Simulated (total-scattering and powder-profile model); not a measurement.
# Preferred orientation in the powder pattern of Ba₃V₂O₈

Ba₃V₂O₈ (space group R3̄m, No. 166); a = 5.762 Å and c = 21.287 Å. The lines were simulated for Cu Kα₁ and Kα₂ radiation, once for crystallites that point in all directions alike and once for a sample with a preferred orientation. Lines that stand closer than their width are drawn as one, and each pattern is scaled to its own strongest.

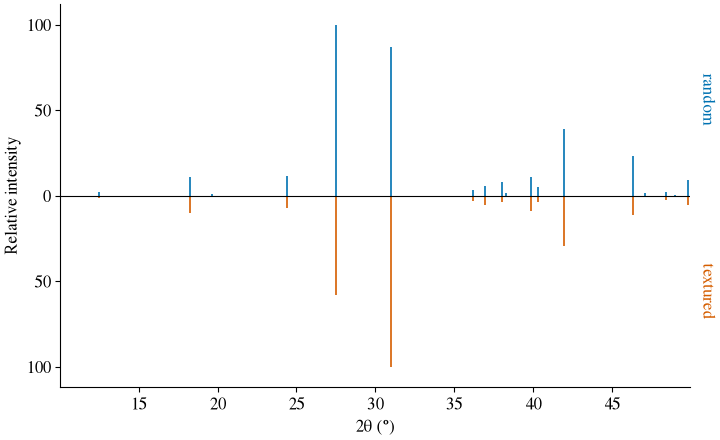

(015) at 27.5° changes most, from 100 % to 58 % of the strongest peak. The texture follows the March–Dollase function with parameter 0.7, under 1: crystallites lie mostly with (110) planes (on hexagonal axes) parallel to the sample's surface, as plates do, and reflections of planes near to them gain. All lines stay in place. Only the intensities mislead, for instance when they are used to find atomic positions or phase fractions.
